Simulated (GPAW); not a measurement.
**Core-hole calculation of the N K edge in N on a B site in SiB6**

What would an atomic-resolution core-loss or X-ray measurement see at and around this defect? System: N on a B site in SiB6.

Calculated with GPAW 26.7.0; X-ray absorption from dipole matrix elements to empty bands, plane-wave PAW PBE.

### Step 1. Starting point

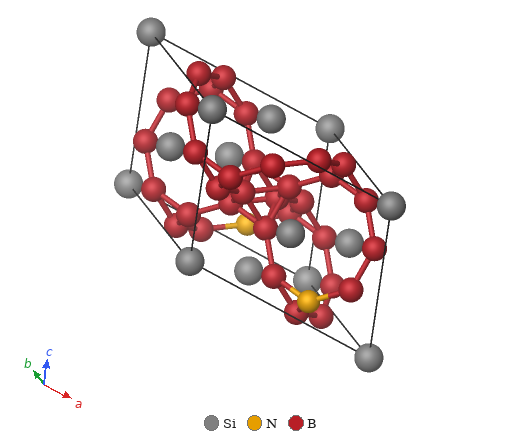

The starting structure, seen slightly off an axis (silicon grey, nitrogen orange, boron red). Some periodic images of atoms are drawn too.

The cell holds 28 atoms: 4 Si, 1 N and 23 B. Cell: a = 7.153 Å, b = 7.153 Å, c = 7.153 Å, α = 109.5°, β = 109.5°, γ = 109.5°. It derives from SiB6. N on a B site, neutral, in a 28-site supercell of SiB6.

Coordinates:

```
Si N B
1.0
     4.13000    4.13000    4.13000
    -4.13000    4.13000   -4.13000
    -4.13000   -4.13000    4.13000
Si N B
4 1 23
Direct
  0.00000 0.00000 0.00000
  0.00000 0.50000 0.50000
  0.50000 0.00000 0.50000
  0.50000 0.50000 0.00000
  0.64500 0.00000 0.14500
  0.64500 0.50000 0.64500
  0.14500 0.00000 0.64500
  0.14500 0.50000 0.14500
  0.35500 0.00000 0.85500
  0.35500 0.50000 0.35500
  0.85500 0.00000 0.35500
  0.85500 0.50000 0.85500
  0.64500 0.14500 0.00000
  0.64500 0.64500 0.50000
  0.14500 0.14500 0.50000
  0.14500 0.64500 0.00000
  0.50000 0.85500 0.85500
  0.50000 0.35500 0.35500
  0.00000 0.85500 0.35500
  0.00000 0.35500 0.85500
  0.35500 0.85500 0.00000
  0.35500 0.35500 0.50000
  0.85500 0.85500 0.50000
  0.85500 0.35500 0.00000
  0.50000 0.14500 0.14500
  0.50000 0.64500 0.64500
  0.00000 0.14500 0.64500
  0.00000 0.64500 0.14500
```

### Step 2. Relaxation

The cell was built by hand, so its atoms are relaxed first: near-edge features follow bond lengths closely.

File relax.py:

```python
import numpy as np
from ase import Atoms
from ase.parallel import parprint, paropen
from gpaw import GPAW, PW, FermiDirac, Mixer, MixerDif, setup_paths
from ase.optimize import BFGS

atoms = Atoms('Si4NB23',
    cell=[[4.13, 4.13, 4.13],
     [-4.13, 4.13, -4.13],
     [-4.13, -4.13, 4.13]],
    scaled_positions=[[0, 0, 0],
     [0, 0.5, 0.5],
     [0.5, 0, 0.5],
     [0.5, 0.5, 0],
     [0.645, 0, 0.145],
     [0.645, 0.5, 0.645],
     [0.145, 0, 0.645],
     [0.145, 0.5, 0.145],
     [0.355, 0, 0.855],
     [0.355, 0.5, 0.355],
     [0.855, 0, 0.355],
     [0.855, 0.5, 0.855],
     [0.645, 0.145, 0],
     [0.645, 0.645, 0.5],
     [0.145, 0.145, 0.5],
     [0.145, 0.645, 0],
     [0.5, 0.855, 0.855],
     [0.5, 0.355, 0.355],
     [0, 0.855, 0.355],
     [0, 0.355, 0.855],
     [0.355, 0.855, 0],
     [0.355, 0.355, 0.5],
     [0.855, 0.855, 0.5],
     [0.855, 0.355, 0],
     [0.5, 0.145, 0.145],
     [0.5, 0.645, 0.645],
     [0, 0.145, 0.645],
     [0, 0.645, 0.145]],
    pbc=True)
atoms.calc = GPAW(legacy_gpaw=True, mode=PW(450, force_complex_dtype=True), xc='PBE', setups={},
    kpts={'size': (3, 3, 3), 'gamma': True}, occupations=FermiDirac(0.08),
    charge=0, mixer=Mixer(0.1, 5, 50), maxiter=150,
    convergence={'density': 0.0001, 'eigenstates': 1e-6}, txt='relax.txt')
steps = []
opt = BFGS(atoms, logfile='-')
opt.attach(lambda: steps.append([atoms.get_potential_energy(), float(np.linalg.norm(atoms.get_forces(), axis=1).max())]))
done = opt.run(fmax=0.06, steps=35)
out = dict(done=bool(done), steps=steps, frac=atoms.get_scaled_positions().tolist())
import json
with paropen('out.json', 'w') as f:
    json.dump(out, f)
```

Launch:

```bash
$ OMP_NUM_THREADS=1 mpirun -n 4 gpaw python relax.py
```

Numbers of over 12 decimals in the logs are rounded to 6 here.

The log of the run:

```text
Input parameters:
  convergence: {density: 0.0001,
                eigenstates: 1e-06}
  kpts: {gamma: True,
         size: (3, 3, 3)}
  maxiter: 150
  mixer: {backend: pulay,
          beta: 0.1,
          method: separate,
          nmaxold: 5,
          weight: 50}
  mode: {ecut: 450.000000,
         force_complex_dtype: True,
         name: pw}
  occupations: {fixmagmom: False,
                name: fermi-dirac,
[...]
26 B     0.00713    0.00002    0.02653
 27 B     0.00659   -0.00006   -0.01225
Step     Time          Energy          fmax
BFGS:    0 23:27:25     -167.603938        3.095507
BFGS:    1 23:27:55     -168.957513        1.480788
BFGS:    2 23:28:15     -169.006161        0.988258
BFGS:    3 23:28:39     -169.070758        0.368680
[...]
BFGS:   28 23:38:51     -172.727588        0.080332
BFGS:   29 23:39:08     -172.728606        0.049162
[key lines of the parts left out:]
Converged after 8 iterations.
Dipole moment: (9.719099, 9.719099, 4.010158) |e|*Ang
Free energy:   -172.728606
Fermi level: 6.68116
```

It took 12 min on 4 MPI ranks of Arm Neoverse V1, shared host; peak memory 0.3 GiB; 50 min of CPU time.

In 29 steps the energy fell by 5131 meV (energies extrapolated to zero smearing) and the largest force to 0.049 eV/Å. Atom 2 (Si; the text counts from 1, the script from 0) is among those that moved most, by 0.87 Å.

### Step 3. The field without a hole

The ground state comes first: it tells whether the system has a gap, which decides how the excited electron is treated.

File scf.py:

```python
import numpy as np
from ase import Atoms
from ase.parallel import parprint, paropen
from gpaw import GPAW, PW, FermiDirac, Mixer, MixerDif, setup_paths
from gpaw.test import gen
setup_paths.insert(0, '.')
gen('N', name='nch1s', xcname='PBE', corehole=(1, 0, 0), write_xml=True)
from gpaw.mpi import world
world.barrier()

atoms = Atoms('Si4NB23',
    cell=[[4.13, 4.13, 4.13],
     [-4.13, 4.13, -4.13],
     [-4.13, -4.13, 4.13]],
    scaled_positions=[[0.9533567, 1, 0.8713054],
     [0.9536696, 0.582358, 0.4536377],
     [0.3713078, 1, 0.4533103],
     [0.3713117, 0.417642, 0.8712798],
     [0.6554864, 0, 0.1555099],
     [0.6755407, 0.5000006, 0.6755531],
     [0.1590808, 0, 0.6590785],
     [0.1755401, 0.4999994, 0.1755525],
     [0.3709446, 0, 0.8709649],
     [0.373918, 0.500003, 0.3739298],
     [0.8429575, 0, 0.3429816],
     [0.873915, 0.499997, 0.8739268],
     [0.6673868, 0.1493756, 0.0180295],
     [0.6687426, 0.6486573, 0.52009],
     [0.1433541, 0.1512471, 0.4920847],
     [0.175415, 0.6500471, 0.0253971],
     [0.5180112, 0.8506244, 0.8686539],
     [0.5253679, 0.3499529, 0.3753499],
     [0.992107, 0.8487529, 0.3408376],
     [0.0200853, 0.3513427, 0.8714327],
     [0.3686256, 0.850625, 0.0180271],
     [0.3714084, 0.3513421, 0.5200936],
     [0.8408223, 0.8487473, 0.4921191],
     [0.87533, 0.3499529, 0.0253865],
     [0.5180006, 0.149375, 0.1674021],
     [0.5253771, 0.6500471, 0.6754336],
     [0.992075, 0.1512527, 0.6433718],
     [0.0200663, 0.6486579, 0.1687515]],
    pbc=True)
atoms.calc = calc = GPAW(legacy_gpaw=True, mode=PW(450, force_complex_dtype=True), xc='PBE', setups={4: 'nch1s'},
    kpts={'size': (3, 3, 3), 'gamma': True}, occupations=FermiDirac(0.05),
    charge=0, mixer=Mixer(0.1, 5, 50), maxiter=150,
    convergence={'density': 0.0001, 'eigenstates': 1e-6}, txt='scf.txt')
energy = atoms.get_potential_energy() + calc.get_reference_energy()
ef = calc.get_fermi_level()
out = dict(energy=energy, fermi=ef, forces=atoms.get_forces().tolist())
parprint(f'all-electron energy {energy:.4f} eV, Fermi level {ef:.4f} eV')
ev = np.array([[calc.get_eigenvalues(k, s) for k in range(len(calc.get_ibz_k_points()))] for s in range(calc.get_number_of_spins())])
out['homo'], out['lumo'], out['counts'] = ev[ev < ef].max(), ev[ev > ef].min(), sorted(set((ev < ef).sum((0, 2)).tolist()))
out['filled'] = (ev[:, 0] < ef).sum(1).tolist()
import json
with paropen('out.json', 'w') as f:
    json.dump(out, f)
```

Launch:

```bash
$ OMP_NUM_THREADS=1 mpirun -n 4 gpaw python scf.py
```

The log of the run:

```text
Input parameters:
  convergence: {density: 0.0001,
                eigenstates: 1e-06}
  kpts: {gamma: True,
         size: (3, 3, 3)}
  maxiter: 150
  mixer: {backend: pulay,
          beta: 0.1,
          method: separate,
          nmaxold: 5,
          weight: 50}
  mode: {ecut: 450.000000,
         force_complex_dtype: True,
         name: pw}
  occupations: {fixmagmom: False,
                name: fermi-dirac,
                width: 0.05}
  setups: {4: nch1s}
  xc: PBE

Initialize ...

[... PAW data sets ...]

Reference energy: -48425.358645  # eV

Spin-paired calculation

[... convergence settings ...]
Symmetries present (total): 1
  [... symmetry matrices ...]

27 k-points: 3 x 3 x 3 Monkhorst-Pack grid
14 k-points in the irreducible part of the Brillouin zone
       k-points in crystal coordinates                weights
   0:     0.00000000    0.00000000    0.00000000          1/27
   1:     0.00000000    0.00000000    0.33333333          2/27
   2:     0.00000000    0.33333333   -0.33333333          2/27
   3:     0.00000000    0.33333333    0.00000000          2/27
   4:     0.00000000    0.33333333    0.33333333          2/27
   5:     0.33333333   -0.33333333   -0.33333333          2/27
   6:     0.33333333   -0.33333333    0.00000000          2/27
   7:     0.33333333   -0.33333333    0.33333333          2/27
   8:     0.33333333    0.00000000   -0.33333333          2/27
   9:     0.33333333    0.00000000    0.00000000          2/27
          ...
  13:     0.33333333    0.33333333    0.33333333          2/27

Wave functions: Plane wave expansion
  Cutoff energy: 450.000 eV
  Number of coefficients (min, max): 6098, 6126
  Pulay-stress correction: 0.000000 eV/Ang^3 (de/decut=0.000000)
  Using FFTW library
  Wavefunction extrapolation:
    Improved wavefunction reuse through dual PAW basis

Occupation numbers: Fermi-Dirac:
  width: 0.0500  # eV

Eigensolver
   Davidson(niter=2)

Densities:
  Coarse grid: 35*35*35 grid
  Fine grid: 70*70*70 grid
  Total Charge: 0.000000

Density mixing:
  Method: separate
  Backend: pulay
  Linear mixing parameter: 0.1
  old densities: 5
  Width of damping distribution: 1.1
  Damping of long wavelength oscillations: 50

[... Hamiltonian set-up ...]
Number of atoms: 28
Number of atomic orbitals: 112
Number of bands in calculation: 58
Number of valence electrons: 90
Bands to converge: occupied

... initialized

Initializing position-dependent things.

Density initialized from atomic densities
Creating initial wave functions:
  58 bands from LCAO basis set

                        B

              Si B     Si  B
                       B     B
              B  B B       N
          BSi B   B B   B   B
                B
              B  B
       B    Si B
                 B B
              B   B

Atomic positions and initial magnetic moments

Positions:
   0 Si    -3.791128    4.468872    3.405854    ( 0.0000,  0.0000,  0.0000)
   1 Si    -0.340007    4.470270    3.407041    ( 0.0000,  0.0000,  0.0000)
   2 Si    -4.468670    3.791330   -0.724327    ( 0.0000,  0.0000,  0.0000)
   3 Si    -3.789730   -0.340007    3.407041    ( 0.0000,  0.0000,  0.0000)
   4 N      2.064903    2.064903    3.349415    ( 0.0000,  0.0000,  0.0000)
   5 B     -2.065054    2.064951    3.515015    ( 0.0000,  0.0000,  0.0000)
   6 B     -2.064991   -2.064991    3.378998    ( 0.0000,  0.0000,  0.0000)
[...]
25 B     -3.304428    2.064961    2.274654    ( 0.0000,  0.0000,  0.0000)
  26 B      0.815471    2.064818    6.129722    ( 0.0000,  0.0000,  0.0000)
  27 B     -3.293027    2.064887   -1.899140    ( 0.0000,  0.0000,  0.0000)

Unit cell:
           periodic     x           y           z      points  spacing
  1. axis:    yes    4.130000    4.130000    4.130000    35     0.1669
  2. axis:    yes   -4.130000    4.130000   -4.130000    35     0.1669
  3. axis:    yes   -4.130000   -4.130000    4.130000    35     0.1669

  Lengths:   7.153370   7.153370   7.153370
  Angles:  109.471221 109.471221 109.471221

Effective grid spacing dv^(1/3) = 0.1873

iter:   1  -190.069491
iter:   2  -183.116721   -0.83  -0.71
iter:   3  -173.609674   -0.38  -0.79
iter:   4  -173.301436   -1.49  -1.23
iter:   5  -172.761604   -1.96  -1.22
iter:   6  -172.821334   -1.96  -1.57
iter:   7  -172.687851   -2.33  -1.75
iter:   8  -172.707130   -2.87  -2.24
iter:   9  -172.676609c  -3.28  -2.06
iter:  10  -172.676859c  -4.06  -2.81
iter:  11  -172.676305c  -5.33  -2.98
iter:  12  -172.676215c  -5.18  -3.15
iter:  13  -172.676209c  -6.06c -3.32
iter:  14  -172.676166c  -6.04c -3.42
iter:  15  -172.676173c  -6.90c -3.65
iter:  16  -172.676190c  -6.38c -3.73
iter:  17  -172.676175c  -6.79c -4.07c

Converged after 17 iterations.

Dipole moment: (9.716845, 9.716818, 4.009341) |e|*Ang

Energy contributions relative to reference atoms: (reference = -48425.358645)

Kinetic:       +158.244262
Potential:     -129.051559
External:        +0.000000
XC:            -201.759409
Entropy (-ST):   -0.044831
Local:           -0.087054
SIC:             +0.000000
--------------------------
Free energy:   -172.698591
Extrapolated:  -172.676175

Showing only first 2 kpts
 Kpt  Band  Eigenvalues  Occupancy
  0    43      5.57802    2.00000
  0    44      6.25369    1.99984
  0    45      6.25525    1.99983
  0    46      7.14383    0.00046

  1    43      5.14930    2.00000
  1    44      6.37905    1.99803
  1    45      6.88647    0.07633
  1    46      6.97095    0.01454

Fermi level: 6.72513

No gap
No difference between direct/indirect transitions

Forces in eV/Ang:
  0 Si    0.02221    0.02218   -0.00103
  1 Si   -0.02045    0.02098    0.00036
  2 Si   -0.02243   -0.02245   -0.00126
  3 Si    0.02174   -0.02120   -0.00281
  4 N     0.00039    0.00130   -0.02638
  5 B    -0.00003   -0.00023   -0.02114
  6 B    -0.00041   -0.00031   -0.02249
[...]
25 B     0.00330    0.00014    0.03279
 26 B    -0.00166   -0.00007    0.02790
 27 B    -0.00053   -0.00003   -0.01281
Scalar-relativistic atomic PBE calculation for N (Nitrogen, Z=7)
Core hole in 1s state (1s occupation: 2.0)
300 radial gridpoints.
|------------------------------------------------|
|------------------------------------------------|
[... the atom generator's iteration count ...]

Energy contributions:
-------------------------
Kinetic:      +54.339986
XC:            -6.566540
Potential:   -102.225710
-------------------------
Total:        -54.452265

state      eigenvalue         ekin         rmax
-----------------------------------------------
1s^2.0 :   -14.137683    22.057244        0.148
2s^2.0 :    -0.682897     2.376541        1.013
2p^3.0 :    -0.260504     1.824138        0.974
-----------------------------------------------
(units: Bohr and Hartree)

Generating PAW setup
Kinetic energy of the core from tauc = 44.141722
Cutoffs:
rc(s)=1.140
rc(p)=1.000
rc(d)=1.090
rc(vbar)=1.120
rc(comp)=1.090
rc(nct)=1.140

Kinetic energy of the core states: 44.114489
Charge: 0.0
Core electrons: 2.0
Valence electrons: 5.0
Pseudo-core charge: 0.012446
Shape function alpha=8.417
Pseudo-electron charge 5.019651
state    eigenvalue         norm
--------------------------------
2s(2) :    -0.682897     1.073459
*s    :     0.317103
2p(3) :    -0.260504     0.953429
*p    :     0.739496
*d    :     0.000000
--------------------------------

Diagonalizing with gridspacing h=0.050

state   all-electron     PAW
-------------------------------
2s:      -0.682897    -0.683965
2p:      -0.260504    -0.262602
*d:                    0.047814
*f:                    0.075943
-------------------------------
all-electron energy -48598.0348 eV, Fermi level 6.7251 eV
```

The job ended after 61 s (4 MPI ranks; peak memory 0.38 GiB; 4.1 min of CPU time).

The mesh shows no gap, so the system is treated as a metal and the core electron is put at the Fermi level (neutral cell).

### Step 4. Cell without a hole, the energy reference

The photon energy needs a difference of total energies, so the cell and mesh of the coming hole run are first run without a hole.

Edit scf.py of step 3 so:

```diff
@@ -14,5 +14,5 @@
      [-4.13, -4.13, 4.13]],
-    scaled_positions=[[0.9533567, 1, 0.8713054],
+    scaled_positions=[[0.9533567, 0, 0.8713054],
      [0.9536696, 0.582358, 0.4536377],
-     [0.3713078, 1, 0.4533103],
+     [0.3713078, 0, 0.4533103],
      [0.3713117, 0.417642, 0.8712798],
@@ -44,3 +44,3 @@
 atoms.calc = calc = GPAW(legacy_gpaw=True, mode=PW(450, force_complex_dtype=True), xc='PBE', setups={4: 'nch1s'},
-    kpts={'size': (3, 3, 3), 'gamma': True}, occupations=FermiDirac(0.05),
+    kpts={'size': (3, 3, 3), 'gamma': True}, occupations=FermiDirac(0.1),
     charge=0, mixer=Mixer(0.1, 5, 50), maxiter=150,
```

The log of the run:

```text
Input parameters:
  convergence: {density: 0.0001,
                eigenstates: 1e-06}
  kpts: {gamma: True,
         size: (3, 3, 3)}
  maxiter: 150
  mixer: {backend: pulay,
          beta: 0.1,
          method: separate,
          nmaxold: 5,
          weight: 50}
  mode: {ecut: 450.000000,
         force_complex_dtype: True,
         name: pw}
  occupations: {fixmagmom: False,
                name: fermi-dirac,
[...]
--------------------------------
2s(2) :    -0.682897     1.073459
*s    :     0.317103
2p(3) :    -0.260504     0.953429
*p    :     0.739496
*d    :     0.000000
--------------------------------

Diagonalizing with gridspacing h=0.050

state   all-electron     PAW
-------------------------------
2s:      -0.682897    -0.683965
2p:      -0.260504    -0.262602
*d:                    0.047814
*f:                    0.075943
-------------------------------
all-electron energy -48598.0466 eV, Fermi level 6.6546 eV
[key lines of the parts left out:]
Converged after 17 iterations.
Dipole moment: (9.721158, 9.721135, 4.009021) |e|*Ang
Free energy:   -172.752390
Fermi level: 6.65464
```

It took 61 s on 4 MPI ranks; peak memory 0.37 GiB; 4.1 min of CPU time.

Reference energy: -48598.047 eV with the cores included.

(Part 1 of 3 ends here.)

[Banner, clock and machine lines of the logs are left out without a mark of their own.]

[Logs are printed without paths, hosts, clocks, repeated set-up lines and the standing remarks that a program may print on its own settings, such as how far it seeks lower states.]

[Hosts, paths, dates, database ids (printed as entryN), source tags and the programs' standing remarks are cut or masked in the printed files.]

[Lists of maxima count a maximum above −3 eV only where it reaches 4 % of the highest in the window and stands out from its surroundings by 2 % of it (1.5 % where it reaches 55 %); shoulders and weaker maxima are passed over, and of the rest the first, up to two pre-edge ones and the few strongest are named.]
